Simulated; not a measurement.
# Hf on the B site in BP: how the atoms around it move

Hf on the B site in BP, a crystal with space group F4̄3m: charge state +1, in a supercell of 54 atoms. The atoms were relaxed with r²SCAN.

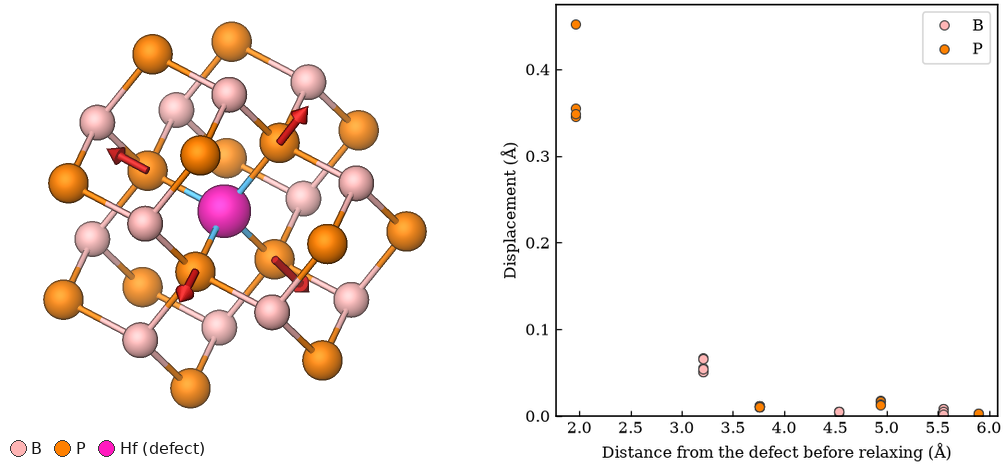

Left: the surroundings of the defect before relaxing, with arrows 3 times as long as the displacements. Right: how far each other atom moves.

The nearest neighbours of the Hf atom are four P. Their distance from it grows from 1.96 to 2.34 Å on average. The largest displacement of another atom is 0.45 Å; beyond 4.8 Å, half the shortest distance between a defect and its periodic image, no atom moves by more than 0.02 Å.

Measured cost: 6.6 min on 4 threads of Arm Neoverse N1, shared host (relaxation of atoms, r2SCAN, HfB26P27, 54 atoms, charge +1, k-mesh 2×2×2, cutoff 500 eV).
